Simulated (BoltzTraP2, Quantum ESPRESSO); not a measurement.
# Carriers in C (Diamond), part 3 of 4

Wanted: the gap, valleys, effective masses and constant-relaxation-time transport of C (Diamond).

Quantum ESPRESSO 7.5; DFT PBE, scalar-relativistic, plane waves, PseudoDojo norm-conserving pseudopotentials.

So far, gap on the ground-state mesh (eV): step 2 (a first look on a coarse mesh) 4.19; step 3 (ground state) 4.21.

### Step 5. Search between mesh points

An extremum need not lie on a mesh point. Small steps around each candidate give slope and curvature, and a Newton step moves towards the true extremum.

bands.in reads:

```
 &control
  verbosity = 'high'
    calculation='bands',
    prefix='x',
    outdir='./tmp',
    pseudo_dir='./pseudo',
 /
 &system
  nbnd = 12
    ibrav=0,
    nat=2,
    ntyp=1,
    ecutwfc=82.0,
    occupations='fixed',
 /
 &electrons
  diago_full_acc = .true.
  diago_thr_init = 1.0d-9
    conv_thr=1.0d-12,
    mixing_beta=0.7,
    electron_maxstep=100,
 /
ATOMIC_SPECIES
 C      12.0110  C.upf
CELL_PARAMETERS angstrom
     0.000000000    1.783370000    1.783370000
     1.783370000    0.000000000    1.783370000
     1.783370000    1.783370000    0.000000000
ATOMIC_POSITIONS crystal
 C      0.500000000   0.500000000   0.500000000
 C      0.750000000   0.750000000   0.750000000
K_POINTS crystal
 19
   0.000000000  0.375000000  0.375000000 1
   0.000000000  0.393042196  0.393042196 1
   0.018042196  0.375000000  0.393042196 1
   0.018042196  0.393042196  0.375000000 1
   0.012757759  0.387757759  0.400515518 1
  -0.012757759  0.387757759  0.375000000 1
   0.012757759  0.400515518  0.387757759 1
  -0.012757759  0.375000000  0.387757759 1
   0.025515518  0.387757759  0.387757759 1
   0.000000000  0.362242241  0.387757759 1
   0.000000000  0.356957804  0.356957804 1
  -0.018042196  0.375000000  0.356957804 1
  -0.018042196  0.356957804  0.375000000 1
  -0.012757759  0.362242241  0.349484482 1
   0.012757759  0.362242241  0.375000000 1
  -0.012757759  0.349484482  0.362242241 1
   0.012757759  0.375000000  0.362242241 1
  -0.025515518  0.362242241  0.362242241 1
   0.000000000  0.387757759  0.362242241 1
```

On the command line:

```sh
> OMP_NUM_THREADS=1 mpirun -n 8 pw.x -nk 8 -in bands.in > bands.out
```

What it wrote:

```text
[banner, memory and clock lines left out]
Program PWSCF v.7.5

     Atomic positions and unit cell read from directory:
     ./tmp/x.save/

     Message from routine setup:
     using ibrav=0 with symmetry is DISCOURAGED, use correct ibrav instead

     G-vector sticks info

     bravais-lattice index     =            0
     lattice parameter (alat)  =       4.7660  a.u.
     unit-cell volume          =      76.5510 (a.u.)^3
     number of atoms/cell      =            2
     number of atomic types    =            1
     number of electrons       =         8.00
     number of Kohn-Sham states=           12
     kinetic-energy cutoff     =      82.0000  Ry
     charge density cutoff     =     328.0000  Ry
     Exchange-correlation= PBE
                           (   1   4   3   4   0   0   0)

     celldm(1)=   4.766014  celldm(2)=   0.000000  celldm(3)=   0.000000
     celldm(4)=   0.000000  celldm(5)=   0.000000  celldm(6)=   0.000000

     crystal axes: (cart. coord. in units of alat)
               a(1) = (   0.000000   0.707107   0.707107 )
               a(2) = (   0.707107   0.000000   0.707107 )
               a(3) = (   0.707107   0.707107   0.000000 )

     reciprocal axes: (cart. coord. in units 2 pi/alat)
               b(1) = ( -0.707107  0.707107  0.707107 )
               b(2) = (  0.707107 -0.707107  0.707107 )
               b(3) = (  0.707107  0.707107 -0.707107 )

     PseudoPot. # 1 for C  read from file:
     ./pseudo/C.upf
     Pseudo is Norm-conserving + core correction, Zval =  4.0
     Using radial grid of 1248 points,  4 beta functions with:
                l(1) =   0
                l(2) =   0
                l(3) =   1
                l(4) =   1

     atomic species   valence    mass     pseudopotential
     C                 4.00    12.01100     C ( 1.00)

     48 Sym. Ops., with inversion, found (24 have fractional translation)

   Cartesian axes

     site n.     atom                  positions (alat units)
         1        C      tau(   1) = (   0.7071068   0.7071068   0.7071068  )
         2        C      tau(   2) = (   1.0606602   1.0606602   1.0606602  )

   Crystallographic axes

     site n.     atom                  positions (cryst. coord.)
         1        C      tau(   1) = (  0.5000000  0.5000000  0.5000000  )
         2        C      tau(   2) = (  0.7500000  0.7500000  0.7500000  )

     number of k points=    19
                       cart. coord. in units 2pi/alat
        k(    1) = (   0.5303301   0.0000000  -0.0000000), wk =   0.1052632
        k(    2) = (   0.5558456  -0.0000000   0.0000000), wk =   0.1052632
        k(    3) = (   0.5303301   0.0255155   0.0000000), wk =   0.1052632
        k(    4) = (   0.5303301   0.0000000   0.0255155), wk =   0.1052632
        k(    5) = (   0.5483723   0.0180422  -0.0000000), wk =   0.1052632
        k(    6) = (   0.5483723  -0.0180422  -0.0000000), wk =   0.1052632
        [...]

                       cryst. coord.
        k(    1) = (   0.0000000   0.3750000   0.3750000), wk =   0.1052632
        k(    2) = (  -0.0000000   0.3930422   0.3930422), wk =   0.1052632
        k(    3) = (   0.0180422   0.3750000   0.3930422), wk =   0.1052632
        k(    4) = (   0.0180422   0.3930422   0.3750000), wk =   0.1052632
        k(    5) = (   0.0127578   0.3877578   0.4005155), wk =   0.1052632
        k(    6) = (  -0.0127578   0.3877578   0.3750000), wk =   0.1052632
        [...]

     Dense  grid:     7727 G-vectors     FFT dimensions: (  32,  32,  32)

     Dynamical RAM for                 wfc:       0.18 MB

     Dynamical RAM for     wfc (w. buffer):       0.18 MB

     Dynamical RAM for           str. fact:       0.12 MB

     Dynamical RAM for           local pot:       0.00 MB

     Dynamical RAM for          nlocal pot:       0.23 MB

     Dynamical RAM for                qrad:       0.42 MB

     Dynamical RAM for          rho,v,vnew:       1.10 MB

     Dynamical RAM for           G-vectors:       0.50 MB

     Dynamical RAM for          h,s,v(r/c):       0.03 MB

     Dynamical RAM for          <psi|beta>:       0.00 MB

     Dynamical RAM for                 psi:       0.35 MB

     Dynamical RAM for                hpsi:       0.35 MB

     Dynamical RAM for      wfcinit/wfcrot:       0.35 MB

     The potential is recalculated from file :
     ./tmp/x.save/charge-density

     Starting wfcs are    8 randomized atomic wfcs +    4 random wfcs

     Band Structure Calculation
     Davidson diagonalization with overlap

     Computing kpt #:     1  of     3 on this pool

     Computing kpt #:     2  of     3 on this pool

     Computing kpt #:     3  of     3 on this pool

     ethr =  1.00E-09,  avg # of iterations = 26.3

     End of band structure calculation

          k = 0.5303 0.0000-0.0000 (   970 PWs)   bands (ev):

    -3.0774   4.7651   7.6039   7.6039  17.5481  20.1615  28.5000  28.5000
    35.2675  36.8103  46.8038  47.5801

          k = 0.5558-0.0000 0.0000 (   962 PWs)   bands (ev):

    -2.5982   4.1507   7.4544   7.4544  17.5723  19.7793  28.9086  28.9086
    35.5030  36.8692  47.2303  47.2303

          k = 0.5303 0.0255 0.0000 (   968 PWs)   bands (ev):

    -3.0667   4.7584   7.5709   7.5942  17.6009  20.2056  28.4480  28.5003
    35.2794  36.7733  46.4396  47.5408

          k = 0.5303 0.0000 0.0255 (   968 PWs)   bands (ev):

    -3.0667   4.7584   7.5709   7.5942  17.6009  20.2056  28.4480  28.5003
    35.2794  36.7733  46.4396  47.5408

     [... levels at further points cut ...]
          k = 0.5303-0.0180 0.0180 (   967 PWs)   bands (ev):

    -3.0667   4.7582   7.5523   7.6133  17.6002  20.2060  28.4715  28.4768
    35.2792  36.7739  46.4363  47.5630

     XML data file, pseudopotentials, collected wavefunctions
```

Run time: 0.89 s. Hardware: 8 MPI ranks of Arm Neoverse V2, shared host; peak memory 0.09 GiB; 6.3 s of CPU time.

### Step 6. Search between mesh points

bands.in reads:

```
 &control
  verbosity = 'high'
    calculation='bands',
    prefix='x',
    outdir='./tmp',
    pseudo_dir='./pseudo',
 /
 &system
  nbnd = 12
    ibrav=0,
    nat=2,
    ntyp=1,
    ecutwfc=82.0,
    occupations='fixed',
 /
 &electrons
  diago_full_acc = .true.
  diago_thr_init = 1.0d-9
    conv_thr=1.0d-12,
    mixing_beta=0.7,
    electron_maxstep=100,
 /
ATOMIC_SPECIES
 C      12.0110  C.upf
CELL_PARAMETERS angstrom
     0.000000000    1.783370000    1.783370000
     1.783370000    0.000000000    1.783370000
     1.783370000    1.783370000    0.000000000
ATOMIC_POSITIONS crystal
 C      0.500000000   0.500000000   0.500000000
 C      0.750000000   0.750000000   0.750000000
K_POINTS crystal
 19
   0.000000000  0.362228673  0.362228673 1
   0.000000000  0.368242738  0.368242738 1
   0.006014065  0.362228673  0.368242738 1
   0.006014065  0.368242738  0.362228673 1
   0.004252586  0.366481259  0.370733846 1
  -0.004252586  0.366481259  0.362228673 1
   0.004252586  0.370733846  0.366481259 1
  -0.004252586  0.362228673  0.366481259 1
   0.008505173  0.366481259  0.366481259 1
   0.000000000  0.357976087  0.366481259 1
   0.000000000  0.356214608  0.356214608 1
  -0.006014065  0.362228673  0.356214608 1
  -0.006014065  0.356214608  0.362228673 1
  -0.004252586  0.357976087  0.353723500 1
   0.004252586  0.357976087  0.362228673 1
  -0.004252586  0.353723500  0.357976087 1
   0.004252586  0.362228673  0.357976087 1
  -0.008505173  0.357976087  0.357976087 1
   0.000000000  0.366481259  0.357976087 1
```

What it wrote:

```text
[banner, memory and clock lines left out]
Program PWSCF v.7.5

     Atomic positions and unit cell read from directory:
     ./tmp/x.save/

     Message from routine setup:
     using ibrav=0 with symmetry is DISCOURAGED, use correct ibrav instead

     G-vector sticks info

     bravais-lattice index     =            0
     lattice parameter (alat)  =       4.7660  a.u.
     unit-cell volume          =      76.5510 (a.u.)^3
     number of atoms/cell      =            2
     number of atomic types    =            1
     number of electrons       =         8.00
[...]
35.1765  36.7797  46.5688  47.6995

          k = 0.5123 0.0085-0.0000 (   964 PWs)   bands (ev):

    -3.4040   5.1978   7.7195   7.7226  17.5489  20.4578  28.1826  28.1885
    35.0962  36.7448  46.3316  47.7919

          k = 0.5123-0.0000 0.0085 (   964 PWs)   bands (ev):

    -3.4040   5.1978   7.7195   7.7226  17.5489  20.4578  28.1826  28.1885
    35.0962  36.7448  46.3316  47.7919

     [... levels at further points cut ...]
          k = 0.5123-0.0060 0.0060 (   965 PWs)   bands (ev):

    -3.4040   5.1978   7.7178   7.7243  17.5489  20.4578  28.1853  28.1858
    35.0962  36.7448  46.3317  47.7917

     XML data file, pseudopotentials, collected wavefunctions
```

Elapsed: 0.88 s, on 8 MPI ranks; peak memory 0.09 GiB.

### Step 7. Effective masses

The curvature is taken from levels at small steps around each extremum, in 13 directions and at two step lengths.

bands.in reads:

```
 &control
  verbosity = 'high'
    calculation='bands',
    prefix='x',
    outdir='./tmp',
    pseudo_dir='./pseudo',
 /
 &system
  nbnd = 12
    ibrav=0,
    nat=2,
    ntyp=1,
    ecutwfc=82.0,
    occupations='fixed',
 /
 &electrons
  diago_full_acc = .true.
  diago_thr_init = 1.0d-9
    conv_thr=1.0d-12,
    mixing_beta=0.7,
    electron_maxstep=100,
 /
ATOMIC_SPECIES
 C      12.0110  C.upf
CELL_PARAMETERS angstrom
     0.000000000    1.783370000    1.783370000
     1.783370000    0.000000000    1.783370000
     1.783370000    1.783370000    0.000000000
ATOMIC_POSITIONS crystal
 C      0.500000000   0.500000000   0.500000000
 C      0.750000000   0.750000000   0.750000000
K_POINTS crystal
 106
   0.000000000  0.361703862  0.361703862 1
   0.000000000  0.373057148  0.373057148 1
   0.011353286  0.361703862  0.373057148 1
   0.011353286  0.373057148  0.361703862 1
   0.008027986  0.369731848  0.377759833 1
  -0.008027986  0.369731848  0.361703862 1
   0.008027986  0.377759833  0.369731848 1
  -0.008027986  0.361703862  0.369731848 1
      [... 98 more points cut here ...]
```

What it wrote:

```text
[banner, memory and clock lines left out]
Program PWSCF v.7.5

     Atomic positions and unit cell read from directory:
     ./tmp/x.save/

     Message from routine setup:
     using ibrav=0 with symmetry is DISCOURAGED, use correct ibrav instead

     G-vector sticks info

     bravais-lattice index     =            0
     lattice parameter (alat)  =       4.7660  a.u.
     unit-cell volume          =      76.5510 (a.u.)^3
     number of atoms/cell      =            2
     number of atomic types    =            1
     number of electrons       =         8.00
     number of Kohn-Sham states=           12
     kinetic-energy cutoff     =      82.0000  Ry
     charge density cutoff     =     328.0000  Ry
     Exchange-correlation= PBE
                           (   1   4   3   4   0   0   0)

     celldm(1)=   4.766014  celldm(2)=   0.000000  celldm(3)=   0.000000
     celldm(4)=   0.000000  celldm(5)=   0.000000  celldm(6)=   0.000000

     crystal axes: (cart. coord. in units of alat)
               a(1) = (   0.000000   0.707107   0.707107 )
               a(2) = (   0.707107   0.000000   0.707107 )
               a(3) = (   0.707107   0.707107   0.000000 )

     reciprocal axes: (cart. coord. in units 2 pi/alat)
               b(1) = ( -0.707107  0.707107  0.707107 )
               b(2) = (  0.707107 -0.707107  0.707107 )
               b(3) = (  0.707107  0.707107 -0.707107 )

     PseudoPot. # 1 for C  read from file:
     ./pseudo/C.upf
     Pseudo is Norm-conserving + core correction, Zval =  4.0
     Using radial grid of 1248 points,  4 beta functions with:
                l(1) =   0
                l(2) =   0
                l(3) =   1
                l(4) =   1

     atomic species   valence    mass     pseudopotential
     C                 4.00    12.01100     C ( 1.00)

     48 Sym. Ops., with inversion, found (24 have fractional translation)

   Cartesian axes

     site n.     atom                  positions (alat units)
         1        C      tau(   1) = (   0.7071068   0.7071068   0.7071068  )
         2        C      tau(   2) = (   1.0606602   1.0606602   1.0606602  )

   Crystallographic axes

     site n.     atom                  positions (cryst. coord.)
         1        C      tau(   1) = (  0.5000000  0.5000000  0.5000000  )
         2        C      tau(   2) = (  0.7500000  0.7500000  0.7500000  )

     number of k points=   106
                       cart. coord. in units 2pi/alat
        k(    1) = (   0.5115265   0.0000000  -0.0000000), wk =   0.0188679
        k(    2) = (   0.5275825   0.0000000  -0.0000000), wk =   0.0188679
        k(    3) = (   0.5115265   0.0160560  -0.0000000), wk =   0.0188679
        k(    4) = (   0.5115265   0.0000000   0.0160560), wk =   0.0188679
        k(    5) = (   0.5228798   0.0113533   0.0000000), wk =   0.0188679
        k(    6) = (   0.5228798  -0.0113533  -0.0000000), wk =   0.0188679
        [...]

                       cryst. coord.
        k(    1) = (  -0.0000000   0.3617039   0.3617039), wk =   0.0188679
        k(    2) = (   0.0000000   0.3730571   0.3730571), wk =   0.0188679
        k(    3) = (   0.0113533   0.3617039   0.3730571), wk =   0.0188679
        k(    4) = (   0.0113533   0.3730571   0.3617039), wk =   0.0188679
        k(    5) = (   0.0080280   0.3697318   0.3777598), wk =   0.0188679
        k(    6) = (  -0.0080280   0.3697318   0.3617039), wk =   0.0188679
        [...]

     Dense  grid:     7727 G-vectors     FFT dimensions: (  32,  32,  32)

     Dynamical RAM for                 wfc:       0.18 MB

     Dynamical RAM for     wfc (w. buffer):       0.18 MB

     Dynamical RAM for           str. fact:       0.12 MB

     Dynamical RAM for           local pot:       0.00 MB

     Dynamical RAM for          nlocal pot:       0.23 MB

     Dynamical RAM for                qrad:       0.42 MB

     Dynamical RAM for          rho,v,vnew:       1.10 MB

     Dynamical RAM for           G-vectors:       0.50 MB

     Dynamical RAM for          h,s,v(r/c):       0.03 MB

     Dynamical RAM for          <psi|beta>:       0.00 MB

     Dynamical RAM for                 psi:       0.35 MB

     Dynamical RAM for                hpsi:       0.35 MB

     Dynamical RAM for      wfcinit/wfcrot:       0.35 MB

     The potential is recalculated from file :
     ./tmp/x.save/charge-density

     Starting wfcs are    8 randomized atomic wfcs +    4 random wfcs

     Band Structure Calculation
     Davidson diagonalization with overlap

     Computing kpt #:     1  of    14 on this pool

     Computing kpt #:     2  of    14 on this pool

     Computing kpt #:     3  of    14 on this pool

     Computing kpt #:     4  of    14 on this pool

     Computing kpt #:     5  of    14 on this pool

     Computing kpt #:     6  of    14 on this pool

     Computing kpt #:     7  of    14 on this pool

     Computing kpt #:     8  of    14 on this pool

     Computing kpt #:     9  of    14 on this pool

     Computing kpt #:    10  of    14 on this pool

     Computing kpt #:    11  of    14 on this pool

     Computing kpt #:    12  of    14 on this pool

     Computing kpt #:    13  of    14 on this pool

     Computing kpt #:    14  of    14 on this pool

     ethr =  1.00E-09,  avg # of iterations = 32.5

     End of band structure calculation

          k = 0.5115 0.0000-0.0000 (   966 PWs)   bands (ev):

    -3.4185   5.2167   7.7284   7.7284  17.5430  20.4653  28.1753  28.1753
    35.0873  36.7457  46.3454  47.8040

          k = 0.5276 0.0000-0.0000 (   970 PWs)   bands (ev):

    -3.1279   4.8312   7.6213   7.6213  17.5467  20.2048  28.4537  28.4537
    35.2415  36.8020  46.7358  47.6154

          k = 0.5115 0.0161-0.0000 (   966 PWs)   bands (ev):

    -3.4142   5.2125   7.7151   7.7261  17.5640  20.4824  28.1545  28.1756
    35.0930  36.7319  46.2399  47.7893

          k = 0.5115 0.0000 0.0161 (   966 PWs)   bands (ev):

    -3.4142   5.2125   7.7151   7.7261  17.5640  20.4824  28.1545  28.1756
    35.0930  36.7319  46.2399  47.7893

     [... levels at further points cut ...]
          k = 0.0070-0.0070-0.0070 (   941 PWs)   bands (ev):

    -8.1276  13.3389  13.3539  13.3539  18.9897  18.9897  18.9960  26.6908
    32.6598  40.0856  40.0856  40.9755

     XML data file, pseudopotentials, collected wavefunctions
```

Wall time 1.8 s (8 MPI ranks); peak memory 0.09 GiB; 13 s of CPU time.

Numbers from this step:

```yaml
gap: 4.184 eV
least_direct_gap_at_the_extrema: 5.624 eV
```

Principal masses from central differences at 0.008 and 0.03 1/Å; none where several bands meet, where no mass tensor could be fitted or where the gap at the point is too small for a parabola; 0.04 and 0.08 1/Å away from Γ, where the plane-wave count jumps with k. Band extrema:

```
      band     point  k1      k2      k3  valleys in the zone  degeneracy  E - E_VBM (eV)  direct gap there (eV)  m1 (m_e)  m2 (m_e)  m3 (m_e)  DOS mass of one valley (m_e)  conductivity mass (m_e)  non-parabolicity (1/eV)
conduction  Γ-X 0.72   0  0.3617  0.3617                    6           1           4.184                  9.815     0.291     0.291      1.64                         0.517                      0.4                        -
   valence         Γ   0       0       0                    1           3               0                  5.624         -         -         -                             -                        -                        -
```

Cartesian directions of the cell. Directional masses, by row:

```
      band     point  branch from the edge  offset from the edge (eV)  m along 100 (m_e)  m along 010 (m_e)  m along 001 (m_e)  m along 110 (m_e)  m along 101 (m_e)  m along 011 (m_e)  m along 111 (m_e)
conduction  Γ-X 0.72                     1                          0               1.65               0.29               0.29              0.493              0.493              0.291              0.401
   valence         Γ                     1                          0              0.514              0.514              0.514               2.08               2.08               2.08               0.69
   valence         Γ                     2                          0              0.295              0.295              0.295              0.295              0.295              0.295               0.69
   valence         Γ                     3                          0              0.295              0.295              0.295              0.206              0.206              0.206              0.172
```

Band alignment, in eV, zero at the valence-band maximum:

```
                     energy (eV)
conduction Γ-X 0.72         4.18
          valence Γ         0.00
          valence Γ         0.00
          valence Γ         0.00
```

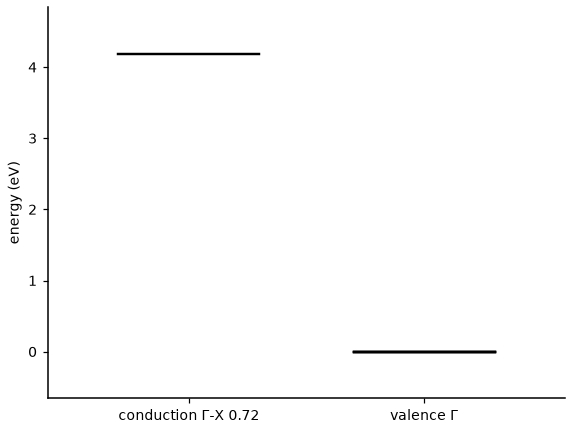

Band alignment.

The refined gap is 4.184 eV, 22 meV under the value on the ground-state mesh, which misses an extremum. The valence top is threefold here, which spin–orbit coupling would split.

[end of part 3 of 4]

[Launcher and loader lines and one remark on files are left out of these logs.]

[Logs are printed without paths, hosts, clocks, repeated set-up lines and the standing remarks that a program may print on its own settings, such as how far it seeks lower states.]

[Hosts, paths, dates, database ids (printed as entryN), source tags and the programs' standing remarks are cut or masked in the printed files.]
